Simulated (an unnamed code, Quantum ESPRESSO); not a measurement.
## KTaO3 (Pm-3m): functionals and potentials for phonons

Wanted: the same phonon run on KTaO3 (Pm-3m) at several levels.

Calculated with Quantum ESPRESSO 7.5; DFT LDA, scalar-relativistic, plane waves, PseudoDojo norm-conserving pseudopotentials.

### Step 1. The starting structure

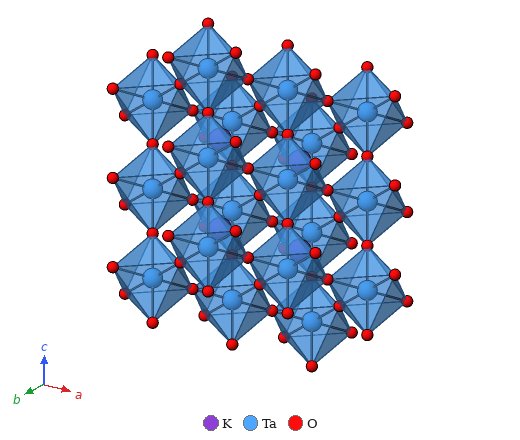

The cell as given, from a free direction (potassium purple, tantalum blue, oxygen red). 2×1×2 cells are drawn. Some periodic images of atoms are drawn too.

### Step 2. A probe with smearing

Before anything dear is run, a loose run with smearing shows whether this is a metal and how far the cell is from rest.

Input file probe.in:

```
&control
   calculation = 'scf'
   prefix = 'x'
   outdir = './tmp'
   pseudo_dir = './pseudo'
   tprnfor = .true.
   tstress = .true.
   verbosity = 'high'
/
&system
   ibrav = 0
   nat = 5
   ntyp = 3
   ecutwfc = 84.0
   occupations = 'smearing'
   smearing = 'gaussian'
   degauss = 0.01
/
&electrons
   conv_thr = 1.0d-07
   mixing_beta = 0.7
   electron_maxstep = 100
/
ATOMIC_SPECIES
 K      39.0983  K.upf
 Ta    180.9479  Ta.upf
 O      15.9990  O.upf
CELL_PARAMETERS angstrom
     3.988300000    0.000000000    0.000000000
     0.000000000    3.988300000    0.000000000
     0.000000000    0.000000000    3.988300000
ATOMIC_POSITIONS crystal
 K      0.500000000   0.500000000   0.500000000
 Ta     0.000000000   0.000000000   0.000000000
 O      0.500000000   0.000000000   0.000000000
 O      0.000000000   0.500000000   0.000000000
 O      0.000000000   0.000000000   0.500000000
K_POINTS automatic
 4 4 4 0 0 0
```

Launch:

```bash
OMP_NUM_THREADS=1 mpirun -n 8 pw.x -nk 8 -in probe.in > probe.out
```

The program printed:

```text
[banners, grids, parts of the stress and lines that vanish by symmetry left out]
Program PWSCF v.7.5
     Message from routine setup:
     using ibrav=0 with symmetry is DISCOURAGED, use correct ibrav instead
[...]
kinetic-energy cutoff     =      84.0000  Ry
     charge density cutoff     =     336.0000  Ry
     scf convergence threshold =      1.0E-07
[...]
Exchange-correlation= SLA  PW   NOGX NOGC
                           (   1   4   0   0   0   0   0)
[...]
48 Sym. Ops., with inversion, found
[...]
(     0          1          0      )
                  (     0          0          1      )
[...]
(  0.0000000  1.0000000  0.0000000 )
                  (  0.0000000  0.0000000  1.0000000 )
[...]
(     0         -1          0      )
                  (     0          0          1      )
[...]
( -1.0000000  0.0000000  0.0000000 )
                  (  0.0000000  1.0000000  0.0000000 )
[...]
number of k points=    10  Gaussian smearing, width (Ry)=  0.0100
[...]
End of self-consistent calculation
[...]
the Fermi energy is     9.2965 ev
!    total energy              =    -289.77281909 Ry
[...]
convergence has been achieved in  10 iterations
[...]
atom    1 type  1   force =     0.00000000    0.00000000    0.00000000
     atom    2 type  2   force =     0.00000000    0.00000000    0.00000000
     atom    3 type  3   force =     0.00000000    0.00000000    0.00000000
     atom    4 type  3   force =     0.00000000    0.00000000    0.00000000
     atom    5 type  3   force =     0.00000000    0.00000000    0.00000000
[...]
Total force =     0.000000     Total SCF correction =     0.000000
[...]
total   stress  (Ry/bohr**3)                   (kbar)     P=      -76.28
[...]
XML data file, charge density, pseudopotentials, collected wavefunctions

   JOB DONE.
```

It took 5.9 s on 8 MPI ranks of Arm Neoverse V1, shared host; 47 s of CPU time.

This step gave:

- volume per atom: 12.69 Å³
- pressure: -7.628 GPa
- gap on the k-mesh: 2.070 eV

A gap of 2.1 eV opens on this mesh, so the crystal is taken as an insulator; the start stands at -7.6 GPa.

### Step 3. Relaxation

The relaxation runs at a cutoff a fifth above that of the response, since stress converges more slowly with the basis than frequencies do. Forces and stress are brought to rest with tight thresholds.

Input file relax.in:

```
&control
   calculation = 'vc-relax'
   prefix = 'x'
   outdir = './tmp'
   pseudo_dir = './pseudo'
   tprnfor = .true.
   tstress = .true.
   forc_conv_thr = 2.0d-05
   etot_conv_thr = 1.0d-07
   nstep = 40
/
&system
   ibrav = 0
   nat = 5
   ntyp = 3
   ecutwfc = 101
   occupations = 'fixed'
   nbnd = 22
/
&electrons
   conv_thr = 1.0d-11
   mixing_beta = 0.7
   electron_maxstep = 100
/
&ions
/
&cell
   press_conv_thr = 0.2
/
ATOMIC_SPECIES
 K      39.0983  K.upf
 Ta    180.9479  Ta.upf
 O      15.9990  O.upf
CELL_PARAMETERS angstrom
     3.988300000    0.000000000    0.000000000
     0.000000000    3.988300000    0.000000000
     0.000000000    0.000000000    3.988300000
ATOMIC_POSITIONS crystal
 K      0.500000000   0.500000000   0.500000000
 Ta     0.000000000   0.000000000   0.000000000
 O      0.500000000   0.000000000   0.000000000
 O      0.000000000   0.500000000   0.000000000
 O      0.000000000   0.000000000   0.500000000
K_POINTS automatic
 6 6 6 0 0 0
```

Launch:

```bash
OMP_NUM_THREADS=1 mpirun -n 8 pw.x -nk 8 -in relax.in > relax.out
```

The program printed:

```text
[banners, grids, parts of the stress and lines that vanish by symmetry left out]
[banner, memory and clock lines left out]
Program PWSCF v.7.5

[...]
kinetic-energy cutoff     =     101.0000  Ry
     charge density cutoff     =     404.0000  Ry
     scf convergence threshold =      1.0E-11
[...]
energy convergence thresh.=      1.0E-07
     force convergence thresh. =      2.0E-05
     press convergence thresh. =      2.0E-01
     Exchange-correlation= SLA  PW   NOGX NOGC
                           (   1   4   0   0   0   0   0)
[...]
48 Sym. Ops., with inversion, found
[...]
number of k points=    20
[...]
End of self-consistent calculation
[...]
highest occupied, lowest unoccupied level (ev):     8.3724   10.4596
!    total energy              =    -289.77468388 Ry
[...]
convergence has been achieved in  15 iterations
[...]
atom    1 type  1   force =     0.00000000    0.00000000    0.00000000
     atom    2 type  2   force =     0.00000000    0.00000000    0.00000000
     atom    3 type  3   force =     0.00000000    0.00000000    0.00000000
     atom    4 type  3   force =     0.00000000    0.00000000    0.00000000
     atom    5 type  3   force =     0.00000000    0.00000000    0.00000000
     Total force =     0.000000     Total SCF correction =     0.000000
[...]
total   stress  (Ry/bohr**3)                   (kbar)     P=      -76.34
[...]
number of bfgs steps    =   0
[...]
CELL_PARAMETERS (angstrom)
[...]
ATOMIC_POSITIONS (crystal)
K                0.5000000000        0.5000000000        0.5000000000
Ta               0.0000000000        0.0000000000        0.0000000000
O                0.5000000000        0.0000000000        0.0000000000
O                0.0000000000        0.5000000000        0.0000000000
[...]
New effective cutoffs (rho, wfc):  414.48  103.64
[...]
End of self-consistent calculation
[...]
highest occupied, lowest unoccupied level (ev):     8.9195   11.0883
!    total energy              =    -289.77892343 Ry
[...]
convergence has been achieved in  11 iterations
[...]
atom    1 type  1   force =     0.00000000    0.00000000    0.00000000
     atom    2 type  2   force =     0.00000000    0.00000000    0.00000000
     atom    3 type  3   force =     0.00000000    0.00000000    0.00000000
     atom    4 type  3   force =     0.00000000    0.00000000    0.00000000
     atom    5 type  3   force =     0.00000000    0.00000000    0.00000000
     Total force =     0.000000     Total SCF correction =     0.000000
[...]
total   stress  (Ry/bohr**3)                   (kbar)     P=        3.39
[...]
number of bfgs steps    =   1
[...]
CELL_PARAMETERS (angstrom)
[...]
ATOMIC_POSITIONS (crystal)
[...]
New effective cutoffs (rho, wfc):  414.03  103.53
[...]
End of self-consistent calculation
[...]
highest occupied, lowest unoccupied level (ev):     8.8963   11.0617
!    total energy              =    -289.77893065 Ry
[...]
convergence has been achieved in  10 iterations
[...]
atom    1 type  1   force =     0.00000000    0.00000000    0.00000000
     atom    2 type  2   force =     0.00000000    0.00000000    0.00000000
     atom    3 type  3   force =     0.00000000    0.00000000    0.00000000
     atom    4 type  3   force =     0.00000000    0.00000000    0.00000000
[...]
Total force =     0.000000     Total SCF correction =     0.000000
[...]
total   stress  (Ry/bohr**3)                   (kbar)     P=       -0.23
[...]
number of bfgs steps    =   2
[...]
CELL_PARAMETERS (angstrom)
[...]
ATOMIC_POSITIONS (crystal)
[...]
New effective cutoffs (rho, wfc):  414.06  103.53
[...]
End of self-consistent calculation
[...]
highest occupied, lowest unoccupied level (ev):     8.8978   11.0634
!    total energy              =    -289.77893068 Ry
[...]
convergence has been achieved in   6 iterations
[...]
atom    3 type  3   force =     0.00000000    0.00000000    0.00000000
     atom    4 type  3   force =     0.00000000    0.00000000    0.00000000
     atom    5 type  3   force =     0.00000000    0.00000000    0.00000000
     Total force =     0.000000     Total SCF correction =     0.000000
[...]
total   stress  (Ry/bohr**3)                   (kbar)     P=       -0.00
[...]
bfgs converged in   4 scf cycles and   3 bfgs steps
[...]
End of BFGS Geometry Optimization
     Final enthalpy           =    -289.7789306779 Ry
     File ./tmp/x.bfgs deleted, as requested
[...]
CELL_PARAMETERS (angstrom)
[...]
ATOMIC_POSITIONS (crystal)
[...]
O                0.0000000000        0.5000000000        0.0000000000
O                0.0000000000        0.0000000000        0.5000000000
[...]
Final scf calculation at the relaxed structure.
[...]
kinetic-energy cutoff     =     101.0000  Ry
     charge density cutoff     =     404.0000  Ry
     scf convergence threshold =      1.0E-13
[...]
press convergence thresh. =      2.0E-01
     Exchange-correlation= SLA  PW   NOGX NOGC
                           (   1   4   0   0   0   0   0)
[...]
48 Sym. Ops., with inversion, found
[...]
number of k points=    20
[...]
End of self-consistent calculation
[...]
highest occupied, lowest unoccupied level (ev):     8.8978   11.0634
!    total energy              =    -289.77892190 Ry
[...]
convergence has been achieved in  17 iterations
[...]
atom    1 type  1   force =     0.00000000    0.00000000    0.00000000
     atom    2 type  2   force =     0.00000000    0.00000000    0.00000000
     atom    3 type  3   force =     0.00000000    0.00000000    0.00000000
     atom    4 type  3   force =     0.00000000    0.00000000    0.00000000
     atom    5 type  3   force =     0.00000000    0.00000000    0.00000000
     Total force =     0.000000     Total SCF correction =     0.000000
[...]
total   stress  (Ry/bohr**3)                   (kbar)     P=       -0.01
[...]
XML data file, charge density, pseudopotentials, collected wavefunctions
```

Run time: 56 s. Hardware: 8 MPI ranks.

Relaxation path:

```
step  energy less that of the first step (eV)  largest force (eV/Å)  pressure (GPa)  volume (Å³)
   1                                   0.0000                0.0000           -7.63        63.44
   2                                  -0.0577                0.0000            0.34        61.00
   3                                  -0.0578                0.0000           -0.02        61.10
   4                                  -0.0578                0.0000            0.00        61.10
   5                                  -0.0577                0.0000            0.00        61.10
```

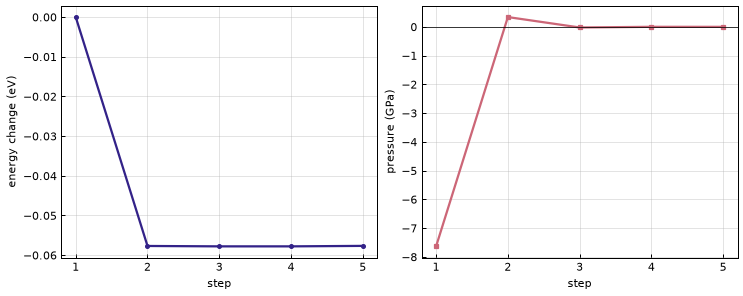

Energy and pressure along the relaxation.

```
conventional cell, symmetrised  before  after  change
                         a (Å)   3.988  3.939  -1.2 %
                         b (Å)   3.988  3.939  -1.2 %
                         c (Å)   3.988  3.939  -1.2 %
              volume (Å³/atom)   12.69  12.22  -3.7 %
```

Final coordinates:

```cif
data_structure
_symmetry_space_group_name_H-M 'P 1'
_symmetry_Int_Tables_number 1
_cell_length_a 3.9386
_cell_length_b 3.9386
_cell_length_c 3.9386
_cell_angle_alpha 90.000
_cell_angle_beta 90.000
_cell_angle_gamma 90.000
_cell_volume 61.10
loop_
_atom_site_label
_atom_site_type_symbol
_atom_site_fract_x
_atom_site_fract_y
_atom_site_fract_z
_atom_site_occupancy
K1 K 0.50000 0.50000 0.50000 1
Ta2 Ta 0.00000 0.00000 0.00000 1
O3 O 0.50000 0.00000 0.00000 1
O4 O 0.00000 0.50000 0.00000 1
O5 O 0.00000 0.00000 0.50000 1
```

The last row of the table of steps is pw.x's closing run on a basis chosen anew for the final cell, so its energy can jump.

Read from the output:

```yaml
volume_per_atom: 12.22 Å³
pressure: -0.001 GPa
gap_on_the_k_mesh: 2.166 eV
```

The volume changes by -3.7 % from the cell with which this run began.

### Step 4. Self-consistent run for the response

Perturbation theory inherits every error of the wavefunctions, so the threshold is set near the limit of the arithmetic. With a gap, occupations are fixed, which also allows the response to an electric field.

Input file scf.in:

```
&control
   calculation = 'scf'
   prefix = 'x'
   outdir = './tmp'
   pseudo_dir = './pseudo'
   tprnfor = .true.
   tstress = .true.
/
&system
   ibrav = 0
   nat = 5
   ntyp = 3
   ecutwfc = 84.0
   occupations = 'fixed'
   nbnd = 22
/
&electrons
   conv_thr = 1.0d-12
   mixing_beta = 0.7
   electron_maxstep = 100
/
ATOMIC_SPECIES
 K      39.0983  K.upf
 Ta    180.9479  Ta.upf
 O      15.9990  O.upf
CELL_PARAMETERS angstrom
     3.938567747    0.000000000    0.000000000
     0.000000000    3.938567747    0.000000000
     0.000000000    0.000000000    3.938567747
ATOMIC_POSITIONS crystal
 K      0.500000000   0.500000000   0.500000000
 Ta     0.000000000   0.000000000   0.000000000
 O      0.500000000   0.000000000   0.000000000
 O      0.000000000   0.500000000   0.000000000
 O      0.000000000   0.000000000   0.500000000
K_POINTS automatic
 6 6 6 0 0 0
```

Launch:

```bash
OMP_NUM_THREADS=1 mpirun -n 8 pw.x -nk 8 -in scf.in > scf.out
```

The program printed:

```text
[banners, grids, parts of the stress and lines that vanish by symmetry left out]
[banner, memory and clock lines left out]
Program PWSCF v.7.5

[...]
kinetic-energy cutoff     =      84.0000  Ry
     charge density cutoff     =     336.0000  Ry
     scf convergence threshold =      1.0E-12
[...]
Exchange-correlation= SLA  PW   NOGX NOGC
                           (   1   4   0   0   0   0   0)
[...]
48 Sym. Ops., with inversion, found
[...]
number of k points=    20
[...]
End of self-consistent calculation
[...]
highest occupied, lowest unoccupied level (ev):     8.8977   11.0634
!    total energy              =    -289.77882468 Ry
[...]
convergence has been achieved in  23 iterations
[...]
atom    1 type  1   force =     0.00000000    0.00000000    0.00000000
     atom    2 type  2   force =     0.00000000    0.00000000    0.00000000
     atom    3 type  3   force =     0.00000000    0.00000000    0.00000000
     atom    4 type  3   force =     0.00000000    0.00000000    0.00000000
     atom    5 type  3   force =     0.00000000    0.00000000    0.00000000
     Total force =     0.000000     Total SCF correction =     0.000000
[...]
total   stress  (Ry/bohr**3)                   (kbar)     P=       -0.29
[...]
XML data file, charge density, pseudopotentials, collected wavefunctions
```

Wall time 14 s (8 MPI ranks).

This step gave:

```
pressure : -0.02900 GPa
```

The cell stands at -0.029 GPa, close enough for phonons.

(Part 1 of 4 ends here.)

[Host names and launcher messages were left out of these logs when they were recorded.]

[Logs are printed without paths, hosts, clocks, repeated set-up lines and the standing remarks that a program may print on its own settings, such as how far it seeks lower states.]

[Hosts, paths, dates, database ids (printed as entryN), source tags and the programs' standing remarks are cut or masked in the printed files.]
